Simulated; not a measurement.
**SiC− (doublet): PBE, r2SCAN, PBE0, B3LYP, r2SCANh, wB97M-V, B2PLYP over vertical spin and charge gaps, aug-cc-pVTZ**

Aim: run SiC− (doublet) with these functionals over vertical spin and charge gaps, and hold them against the top wave-function level at the same points.

The runs use an electronic-structure code, Gaussian basis; aug-cc-pVTZ, all electrons in the functionals, frozen cores in the correlation of double hybrids and RPA.

Plan: PBE, r2SCAN, PBE0, B3LYP, r2SCANh, wB97M-V, B2PLYP, at charge -1, doublet; charge -1, quartet; charge 0, singlet; charge 0, triplet (not every functional at every point).

3 further runs of the same task are left out: 3 set aside as unsound or not needed.

## 1. The system

The geometry is a PBE0/def2-TZVPD stationary point (not a proven minimum).

2 atoms, charge -1, spin multiplicity 2.

Atoms are counted from 1 here; the program's logs count them from 0.

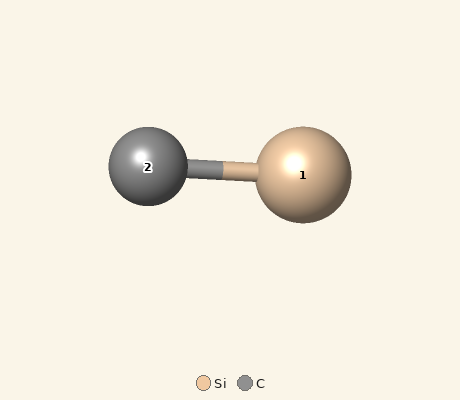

The structure; silicon light orange, carbon grey; atoms are numbered from 1 in the order of the file.

As a file:

```xyz
2
CSi
Si    0.0000    0.0000    0.0000
C     0.0000    0.0000    1.6659
```

No dispersion term is added; wB97M-V holds VV10 nonlocal correlation. B3LYP takes the VWN-RPA correlation.

The geometry shown and the zero of energy belong to the point charge -1, doublet. The yardstick, UCCSD(T), and other wave-function levels (R restricted, U unrestricted, valence and pair active spaces) come from earlier runs.

## 2. PBE, charge -1, doublet

in.yaml

```yaml
crystal:
  periodic: [false, false, false]
  atoms:
    - {symbol: Si, position_ang: [0.000000, 0.000000, 0.000000]}
    - {symbol: C, position_ang: [0.000000, 0.000000, 1.665900]}
basis:
  gaussian: {orbitals: aug-cc-pVTZ}
total_charge: -1
magnetization: {spin_polarized: true, initial_magnetization: 1}
hamiltonian: {xc: {name: PBE}}
output: {orbitals: {seedname: orbitals}}
```

Command:

```bash
$ dft run in.yaml --threads 2 --pin off --events-out ev --progress --plain --max-ram 24576MiB --backend cuda --devices 0, --max-vram 18GiB
```

Log, cut to the lines that bear on the results:

```text
Functional definition: PBE
  name "PBE"
  cite "Perdew, Burke & Ernzerhof, Phys. Rev. Lett. 77, 3865 (1996) doi:10.1103/PhysRevLett.77.3865"
  parent pbe
[...]
531 factors; their error is unknown
[...]
mean field -8905.84534183 eV, -327.2837797135 hartree, gradient 7.2e-6 eV, S^2 0.769558; 6 other end points of the search recorded, 0 dependent functions left out
reference -8905.84537572 eV, -327.2837809587 hartree; 11, 10 occupied and 85, 86 virtual orbitals, 531 factors
Total energy: -8905.84537572 eV, -327.2837809587 hartree
```

Wall time 6 s (1 × H100 (card shared with other runs) with 2 threads of AMD EPYC 7R13, shared host); peak host memory 0.75 GiB.

From the report: ⟨S²⟩ of the determinant 0.770 (pure doublet: 0.75).

## 3. PBE, charge -1, quartet

in.yaml, as its differences from that of step 2:

```diff
@@ -8,3 +8,3 @@
 total_charge: -1
-magnetization: {spin_polarized: true, initial_magnetization: 1}
+magnetization: {spin_polarized: true, initial_magnetization: 3}
 hamiltonian: {xc: {name: PBE}}
```

Launched as before.

Log, cut to the lines that bear on the results:

```text
Functional definition: PBE
  name "PBE"
  cite "Perdew, Burke & Ernzerhof, Phys. Rev. Lett. 77, 3865 (1996) doi:10.1103/PhysRevLett.77.3865"
  parent pbe
[...]
531 factors; their error is unknown
[...]
mean field -8903.56480666 eV, -327.1999715917 hartree, gradient 3.0e-5 eV, S^2 3.763925; 17 other end points of the search recorded, 0 dependent functions left out
reference -8903.56484153 eV, -327.1999728734 hartree; 12, 9 occupied and 84, 87 virtual orbitals, 531 factors
Total energy: -8903.56484153 eV, -327.1999728734 hartree
```

Run time: 9 s. Hardware: 1 × H100 (card shared with other runs) with 2 threads of AMD EPYC 7R13, shared host; peak host memory 0.75 GiB.

From the report: ⟨S²⟩ of the determinant 3.764 (pure quartet: 3.75).

From charge -1, doublet: +220.0 kJ/mol.

## 4. PBE, charge 0, singlet

in.yaml, as its differences from that of step 3:

```diff
@@ -7,4 +7,3 @@
   gaussian: {orbitals: aug-cc-pVTZ}
-total_charge: -1
-magnetization: {spin_polarized: true, initial_magnetization: 3}
+magnetization: {spin_polarized: true, initial_magnetization: 0}
 hamiltonian: {xc: {name: PBE}}
```

Command:

```bash
$ dft run in.yaml --threads 1 --pin off --events-out ev --progress --plain --max-ram 4096MiB --backend cpu
```

Log, cut to the lines that bear on the results:

```text
Functional definition: PBE
  name "PBE"
  cite "Perdew, Burke & Ernzerhof, Phys. Rev. Lett. 77, 3865 (1996) doi:10.1103/PhysRevLett.77.3865"
  parent pbe
[...]
531 factors; their error is unknown
[...]
mean field -8903.18320401 eV, -327.1859479532 hartree, gradient 9.2e-6 eV, S^2 0.982502; 17 other end points of the search recorded, 0 dependent functions left out
reference -8903.18324501 eV, -327.1859494598 hartree; 10, 10 occupied and 86, 86 virtual orbitals, 531 factors
Total energy: -8903.18324501 eV, -327.1859494598 hartree
```

Run time: 15 s. Hardware: 1 thread of AMD EPYC 7R13, shared host.

From the report: ⟨S²⟩ of the determinant 0.983 (pure singlet: 0.00). The determinant is far from a pure spin state, so its energy mixes those of several spin states (harmless only where they are near-degenerate, as at dissociation).

From charge -1, doublet: +256.9 kJ/mol.

## 5. PBE, charge 0, triplet

in.yaml, as its differences from that of step 4:

```diff
@@ -7,3 +7,3 @@
   gaussian: {orbitals: aug-cc-pVTZ}
-magnetization: {spin_polarized: true, initial_magnetization: 0}
+magnetization: {spin_polarized: true, initial_magnetization: 2}
 hamiltonian: {xc: {name: PBE}}
```

Command:

```bash
$ dft run in.yaml --threads 2 --pin off --events-out ev --progress --plain --max-ram 24576MiB --backend cuda --devices 0, --max-vram 18GiB
```

Log, cut to the lines that bear on the results:

```text
Functional definition: PBE
  name "PBE"
  cite "Perdew, Burke & Ernzerhof, Phys. Rev. Lett. 77, 3865 (1996) doi:10.1103/PhysRevLett.77.3865"
  parent pbe
[...]
531 factors; their error is unknown
[...]
mean field -8903.43340214 eV, -327.1951425647 hartree, gradient 2.9e-5 eV, S^2 2.014569; 8 other end points of the search recorded, 0 dependent functions left out
reference -8903.43344346 eV, -327.1951440832 hartree; 11, 9 occupied and 85, 87 virtual orbitals, 531 factors
Total energy: -8903.43344346 eV, -327.1951440832 hartree
```

Wall time 7.5 s (1 × H100 (card shared with other runs) with 2 threads of AMD EPYC 7R13, shared host); peak host memory 0.75 GiB.

From the report: ⟨S²⟩ of the determinant 2.015 (pure triplet: 2.00).

From charge -1, doublet: +232.7 kJ/mol.

## 6. r2SCAN, charge -1, doublet

in.yaml

```yaml
crystal:
  periodic: [false, false, false]
  atoms:
    - {symbol: Si, position_ang: [0.000000, 0.000000, 0.000000]}
    - {symbol: C, position_ang: [0.000000, 0.000000, 1.665900]}
basis:
  gaussian: {orbitals: aug-cc-pVTZ}
total_charge: -1
magnetization: {spin_polarized: true, initial_magnetization: 1}
hamiltonian: {xc: {name: r2SCAN}}
output: {forces: true}
```

Same command.

Log, cut to the lines that bear on the results:

```text
Functional definition: r2SCAN
  name "r2SCAN"
  cite "Furness, Kaplan, Ning, Perdew & Sun, J. Phys. Chem. Lett. 11, 8208 (2020) doi:10.1021/acs.jpclett.0c02405"
  cite "Furness, Kaplan, Ning, Perdew & Sun, J. Phys. Chem. Lett. 11, 9248 (2020) doi:10.1021/acs.jpclett.0c03077"
  parent r2scan
[...]
531 factors; their error is unknown
[...]
mean field -8909.76314699 eV, -327.4277563977 hartree, gradient 2.5e-5 eV, S^2 0.816010; 6 other end points of the search recorded, 0 dependent functions left out
[...]
reference -8909.76318850 eV, -327.4277579229 hartree; 11, 10 occupied and 85, 86 virtual orbitals, 531 factors
Total energy: -8909.76318850 eV, -327.4277579229 hartree
Atom 0 at     0.000000     0.000000     0.000000 Å, force    -0.000000    -0.000000    -0.455543 eV/Å
Atom 1 at     0.000000     0.000000     1.665900 Å, force     0.000000     0.000000     0.455543 eV/Å
Dipole moment:     0.000000    -0.000000    -0.356735 e Å
```

It took 12 s on 1 × H100 (card shared with other runs) with 2 threads of AMD EPYC 7R13, shared host; peak host memory 0.77 GiB.

From the report: ⟨S²⟩ of the determinant 0.816 (pure doublet: 0.75).

## 7. r2SCAN, charge -1, quartet

in.yaml, as its differences from that of step 6:

```diff
@@ -8,3 +8,3 @@
 total_charge: -1
-magnetization: {spin_polarized: true, initial_magnetization: 1}
+magnetization: {spin_polarized: true, initial_magnetization: 3}
 hamiltonian: {xc: {name: r2SCAN}}
```

The command is unchanged.

Log, cut to the lines that bear on the results:

```text
Functional definition: r2SCAN
  name "r2SCAN"
  cite "Furness, Kaplan, Ning, Perdew & Sun, J. Phys. Chem. Lett. 11, 8208 (2020) doi:10.1021/acs.jpclett.0c02405"
  cite "Furness, Kaplan, Ning, Perdew & Sun, J. Phys. Chem. Lett. 11, 9248 (2020) doi:10.1021/acs.jpclett.0c03077"
  parent r2scan
[...]
531 factors; their error is unknown
[...]
mean field -8907.60882653 eV, -327.3485865810 hartree, gradient 3.5e-5 eV, S^2 3.796381; 16 other end points of the search recorded, 0 dependent functions left out
[...]
reference -8907.60886959 eV, -327.3485881633 hartree; 12, 9 occupied and 84, 87 virtual orbitals, 531 factors
Total energy: -8907.60886959 eV, -327.3485881633 hartree
Atom 0 at     0.000000     0.000000     0.000000 Å, force     0.000000    -0.000000    -4.052182 eV/Å
Atom 1 at     0.000000     0.000000     1.665900 Å, force    -0.000000     0.000000     4.052182 eV/Å
Dipole moment:     0.000000    -0.000000     0.262330 e Å
```

It took 12 s on 1 × H100 (card shared with other runs) with 2 threads of AMD EPYC 7R13, shared host; peak host memory 0.77 GiB.

From the report: ⟨S²⟩ of the determinant 3.796 (pure quartet: 3.75).

From charge -1, doublet: +207.9 kJ/mol.

## 8. r2SCAN, charge 0, singlet

in.yaml, as its differences from that of step 7:

```diff
@@ -7,4 +7,3 @@
   gaussian: {orbitals: aug-cc-pVTZ}
-total_charge: -1
-magnetization: {spin_polarized: true, initial_magnetization: 3}
+magnetization: {spin_polarized: true, initial_magnetization: 0}
 hamiltonian: {xc: {name: r2SCAN}}
```

Command:

```bash
$ dft run in.yaml --threads 1 --pin off --events-out ev --progress --plain --max-ram 4096MiB --backend cpu
```

Log, cut to the lines that bear on the results:

```text
Functional definition: r2SCAN
  name "r2SCAN"
  cite "Furness, Kaplan, Ning, Perdew & Sun, J. Phys. Chem. Lett. 11, 8208 (2020) doi:10.1021/acs.jpclett.0c02405"
  cite "Furness, Kaplan, Ning, Perdew & Sun, J. Phys. Chem. Lett. 11, 9248 (2020) doi:10.1021/acs.jpclett.0c03077"
  parent r2scan
[...]
531 factors; their error is unknown
[...]
mean field -8907.18700851 eV, -327.3330850546 hartree, gradient 2.3e-6 eV, S^2 1.023631; 17 other end points of the search recorded, 0 dependent functions left out
[...]
reference -8907.18702506 eV, -327.3330856626 hartree; 10, 10 occupied and 86, 86 virtual orbitals, 531 factors
Total energy: -8907.18702506 eV, -327.3330856626 hartree
Atom 0 at     0.000000     0.000000     0.000000 Å, force     0.000000     0.000000    -1.927977 eV/Å
Atom 1 at     0.000000     0.000000     1.665900 Å, force    -0.000000    -0.000000     1.927977 eV/Å
Dipole moment:     0.000000    -0.000000    -0.344300 e Å
```

Run time: 42 s. Hardware: 1 thread of AMD EPYC 7R13, shared host.

From the report: ⟨S²⟩ of the determinant 1.024 (pure singlet: 0.00). The determinant is far from a pure spin state, so its energy mixes those of several spin states (harmless only where they are near-degenerate, as at dissociation).

From charge -1, doublet: +248.6 kJ/mol.

## 9. r2SCAN, charge 0, triplet

in.yaml, as its differences from that of step 8:

```diff
@@ -7,3 +7,3 @@
   gaussian: {orbitals: aug-cc-pVTZ}
-magnetization: {spin_polarized: true, initial_magnetization: 0}
+magnetization: {spin_polarized: true, initial_magnetization: 2}
 hamiltonian: {xc: {name: r2SCAN}}
```

Command:

```bash
$ dft run in.yaml --threads 2 --pin off --events-out ev --progress --plain --max-ram 24576MiB --backend cuda --devices 0, --max-vram 18GiB
```

Log, cut to the lines that bear on the results:

```text
Functional definition: r2SCAN
  name "r2SCAN"
  cite "Furness, Kaplan, Ning, Perdew & Sun, J. Phys. Chem. Lett. 11, 8208 (2020) doi:10.1021/acs.jpclett.0c02405"
  cite "Furness, Kaplan, Ning, Perdew & Sun, J. Phys. Chem. Lett. 11, 9248 (2020) doi:10.1021/acs.jpclett.0c03077"
  parent r2scan
[...]
531 factors; their error is unknown
[...]
mean field -8907.43187078 eV, -327.3420835770 hartree, gradient 1.6e-5 eV, S^2 2.044690; 6 other end points of the search recorded, 0 dependent functions left out
[...]
reference -8907.43188773 eV, -327.3420841998 hartree; 11, 9 occupied and 85, 87 virtual orbitals, 531 factors
Total energy: -8907.43188773 eV, -327.3420841998 hartree
Atom 0 at     0.000000     0.000000     0.000000 Å, force     0.000000    -0.000000    -1.901775 eV/Å
Atom 1 at     0.000000     0.000000     1.665900 Å, force    -0.000000     0.000000     1.901775 eV/Å
Dipole moment:     0.000000    -0.000000    -0.273245 e Å
```

Run time: 9.5 s. Hardware: 1 × H100 (card shared with other runs) with 2 threads of AMD EPYC 7R13, shared host; peak host memory 0.76 GiB.

From the report: ⟨S²⟩ of the determinant 2.045 (pure triplet: 2.00).

From charge -1, doublet: +224.9 kJ/mol.

## 10. PBE0, charge -1, doublet

in.yaml

```yaml
crystal:
  periodic: [false, false, false]
  atoms:
    - {symbol: Si, position_ang: [0.000000, 0.000000, 0.000000]}
    - {symbol: C, position_ang: [0.000000, 0.000000, 1.665900]}
basis:
  gaussian: {orbitals: aug-cc-pVTZ}
total_charge: -1
magnetization: {spin_polarized: true, initial_magnetization: 1}
hamiltonian: {xc: {name: PBE0}}
output: {forces: true, orbitals: {seedname: orbitals}}
```

Same command.

Log, cut to the lines that bear on the results:

```text
Functional definition: PBE0
  name "PBE0"
  cite "Adamo & Barone, J. Chem. Phys. 110, 6158 (1999) doi:10.1063/1.478522"
  cite "Perdew, Burke & Ernzerhof, Phys. Rev. Lett. 77, 3865 (1996) doi:10.1103/PhysRevLett.77.3865"
  parent pbe
[...]
551 factors; their error is unknown
[...]
mean field -8906.31732434 eV, -327.3011247509 hartree, gradient 9.5e-6 eV, S^2 0.817435; 3 other end points of the search recorded, 0 dependent functions left out
[...]
reference -8906.31735158 eV, -327.3011257517 hartree; 11, 10 occupied and 85, 86 virtual orbitals, 551 factors
Total energy: -8906.31735158 eV, -327.3011257517 hartree
Atom 0 at     0.000000     0.000000     0.000000 Å, force     0.000000     0.000000    -0.316691 eV/Å
Atom 1 at     0.000000     0.000000     1.665900 Å, force    -0.000000    -0.000000     0.316691 eV/Å
Dipole moment:     0.000000    -0.000000    -0.389462 e Å
```

It took 12 s on 1 × H100 (card shared with other runs) with 2 threads of AMD EPYC 7R13, shared host; peak host memory 0.77 GiB.

From the report: ⟨S²⟩ of the determinant 0.817 (pure doublet: 0.75).

## 11. PBE0, charge -1, quartet

in.yaml, as its differences from that of step 10:

```diff
@@ -8,3 +8,3 @@
 total_charge: -1
-magnetization: {spin_polarized: true, initial_magnetization: 1}
+magnetization: {spin_polarized: true, initial_magnetization: 3}
 hamiltonian: {xc: {name: PBE0}}
```

The command is unchanged.

Log, cut to the lines that bear on the results:

```text
Functional definition: PBE0
  name "PBE0"
  cite "Adamo & Barone, J. Chem. Phys. 110, 6158 (1999) doi:10.1063/1.478522"
  cite "Perdew, Burke & Ernzerhof, Phys. Rev. Lett. 77, 3865 (1996) doi:10.1103/PhysRevLett.77.3865"
  parent pbe
[...]
551 factors; their error is unknown
[...]
mean field -8904.18763895 eV, -327.2228602562 hartree, gradient 1.3e-5 eV, S^2 3.780745; 11 other end points of the search recorded, 0 dependent functions left out
[...]
reference -8904.18766659 eV, -327.2228612719 hartree; 12, 9 occupied and 84, 87 virtual orbitals, 551 factors
Total energy: -8904.18766659 eV, -327.2228612719 hartree
Atom 0 at     0.000000     0.000000     0.000000 Å, force     0.000000    -0.000000    -3.933861 eV/Å
Atom 1 at     0.000000     0.000000     1.665900 Å, force    -0.000000     0.000000     3.933861 eV/Å
Dipole moment:     0.000000    -0.000000     0.218043 e Å
```

Wall time 13 s (1 × H100 (card shared with other runs) with 2 threads of AMD EPYC 7R13, shared host); peak host memory 0.78 GiB.

From the report: ⟨S²⟩ of the determinant 3.781 (pure quartet: 3.75).

From charge -1, doublet: +205.5 kJ/mol.

## 12. PBE0, charge 0, singlet

in.yaml, as its differences from that of step 11:

```diff
@@ -7,4 +7,3 @@
   gaussian: {orbitals: aug-cc-pVTZ}
-total_charge: -1
-magnetization: {spin_polarized: true, initial_magnetization: 3}
+magnetization: {spin_polarized: true, initial_magnetization: 0}
 hamiltonian: {xc: {name: PBE0}}
```

Command:

```bash
$ dft run in.yaml --threads 1 --pin off --events-out ev --progress --plain --max-ram 4096MiB --backend cpu
```

Log, cut to the lines that bear on the results:

```text
Functional definition: PBE0
  name "PBE0"
  cite "Adamo & Barone, J. Chem. Phys. 110, 6158 (1999) doi:10.1063/1.478522"
  cite "Perdew, Burke & Ernzerhof, Phys. Rev. Lett. 77, 3865 (1996) doi:10.1103/PhysRevLett.77.3865"
  parent pbe
[...]
551 factors; their error is unknown
[...]
mean field -8903.76330694 eV, -327.2072663425 hartree, gradient 2.1e-10 eV, S^2 1.019054; 8 other end points of the search recorded, 0 dependent functions left out
[...]
reference -8903.76333603 eV, -327.2072674114 hartree; 10, 10 occupied and 86, 86 virtual orbitals, 551 factors
Total energy: -8903.76333603 eV, -327.2072674114 hartree
Atom 0 at     0.000000     0.000000     0.000000 Å, force    -0.000000    -0.000000    -1.769233 eV/Å
Atom 1 at     0.000000     0.000000     1.665900 Å, force     0.000000     0.000000     1.769233 eV/Å
Dipole moment:     0.000000    -0.000000    -0.361152 e Å
```

It took 22 s on 1 thread of AMD EPYC 7R13, shared host.

From the report: ⟨S²⟩ of the determinant 1.019 (pure singlet: 0.00). The determinant is far from a pure spin state, so its energy mixes those of several spin states (harmless only where they are near-degenerate, as at dissociation).

From charge -1, doublet: +246.4 kJ/mol.

## 13. PBE0, charge 0, triplet

in.yaml, as its differences from that of step 12:

```diff
@@ -7,3 +7,3 @@
   gaussian: {orbitals: aug-cc-pVTZ}
-magnetization: {spin_polarized: true, initial_magnetization: 0}
+magnetization: {spin_polarized: true, initial_magnetization: 2}
 hamiltonian: {xc: {name: PBE0}}
```

Command:

```bash
$ dft run in.yaml --threads 2 --pin off --events-out ev --progress --plain --max-ram 24576MiB --backend cuda --devices 0, --max-vram 18GiB
```

Log, cut to the lines that bear on the results:

```text
Functional definition: PBE0
  name "PBE0"
  cite "Adamo & Barone, J. Chem. Phys. 110, 6158 (1999) doi:10.1063/1.478522"
  cite "Perdew, Burke & Ernzerhof, Phys. Rev. Lett. 77, 3865 (1996) doi:10.1103/PhysRevLett.77.3865"
  parent pbe
[...]
551 factors; their error is unknown
[...]
mean field -8904.06391731 eV, -327.2183135698 hartree, gradient 2.4e-5 eV, S^2 2.036154; 1 other end points of the search recorded, 0 dependent functions left out
[...]
reference -8904.06394732 eV, -327.2183146725 hartree; 11, 9 occupied and 85, 87 virtual orbitals, 551 factors
Total energy: -8904.06394732 eV, -327.2183146725 hartree
Atom 0 at     0.000000     0.000000     0.000000 Å, force    -0.000000    -0.000000    -1.722015 eV/Å
Atom 1 at     0.000000     0.000000     1.665900 Å, force     0.000000     0.000000     1.722015 eV/Å
Dipole moment:     0.000000    -0.000000    -0.309734 e Å
```

Run time: 8 s. Hardware: 1 × H100 (card shared with other runs) with 2 threads of AMD EPYC 7R13, shared host; peak host memory 0.77 GiB.

From the report: ⟨S²⟩ of the determinant 2.036 (pure triplet: 2.00).

From charge -1, doublet: +217.4 kJ/mol.

## 14. B3LYP, charge -1, doublet

in.yaml

```yaml
crystal:
  periodic: [false, false, false]
  atoms:
    - {symbol: Si, position_ang: [0.000000, 0.000000, 0.000000]}
    - {symbol: C, position_ang: [0.000000, 0.000000, 1.665900]}
basis:
  gaussian: {orbitals: aug-cc-pVTZ}
total_charge: -1
magnetization: {spin_polarized: true, initial_magnetization: 1}
hamiltonian: {xc: {name: B3LYP}}
```

Launched as before.

Log, cut to the lines that bear on the results:

```text
Functional definition: B3LYP
  name "B3LYP"
  cite "Stephens, Devlin, Chabalowski & Frisch, J. Phys. Chem. 98, 11623 (1994) doi:10.1021/j100096a001"
  cite "Becke, Phys. Rev. A 38, 3098 (1988) doi:10.1103/PhysRevA.38.3098"
  cite "Lee, Yang & Parr, Phys. Rev. B 37, 785 (1988) doi:10.1103/PhysRevB.37.785"
  cite "Vosko, Wilk & Nusair, Can. J. Phys. 58, 1200 (1980) doi:10.1139/p80-159"
[...]
543 factors; their error is unknown
[...]
mean field -8911.63545720 eV, -327.4965625287 hartree, gradient 7.7e-6 eV, S^2 0.786302; 3 other end points of the search recorded, 0 dependent functions left out
reference -8911.63562519 eV, -327.4965687022 hartree; 11, 10 occupied and 85, 86 virtual orbitals, 543 factors
Total energy: -8911.63562519 eV, -327.4965687022 hartree
```

Run time: 9.5 s. Hardware: 1 × H100 (card shared with other runs) with 2 threads of AMD EPYC 7R13, shared host; peak host memory 0.76 GiB.

From the report: ⟨S²⟩ of the determinant 0.786 (pure doublet: 0.75).

## 15. B3LYP, charge -1, quartet

in.yaml, as its differences from that of step 14:

```diff
@@ -8,3 +8,3 @@
 total_charge: -1
-magnetization: {spin_polarized: true, initial_magnetization: 1}
+magnetization: {spin_polarized: true, initial_magnetization: 3}
 hamiltonian: {xc: {name: B3LYP}}
```

The command is unchanged.

Log, cut to the lines that bear on the results:

```text
Functional definition: B3LYP
  name "B3LYP"
  cite "Stephens, Devlin, Chabalowski & Frisch, J. Phys. Chem. 98, 11623 (1994) doi:10.1021/j100096a001"
  cite "Becke, Phys. Rev. A 38, 3098 (1988) doi:10.1103/PhysRevA.38.3098"
  cite "Lee, Yang & Parr, Phys. Rev. B 37, 785 (1988) doi:10.1103/PhysRevB.37.785"
  cite "Vosko, Wilk & Nusair, Can. J. Phys. 58, 1200 (1980) doi:10.1139/p80-159"
[...]
543 factors; their error is unknown
[...]
mean field -8909.40205273 eV, -327.4144864282 hartree, gradient 1.6e-5 eV, S^2 3.772865; 10 other end points of the search recorded, 0 dependent functions left out
reference -8909.40222108 eV, -327.4144926149 hartree; 12, 9 occupied and 84, 87 virtual orbitals, 543 factors
Total energy: -8909.40222108 eV, -327.4144926149 hartree
```

Run time: 8 s. Hardware: 1 × H100 (card shared with other runs) with 2 threads of AMD EPYC 7R13, shared host; peak host memory 0.76 GiB.

From the report: ⟨S²⟩ of the determinant 3.773 (pure quartet: 3.75).

From charge -1, doublet: +215.5 kJ/mol.

[end of part 1 of 3]
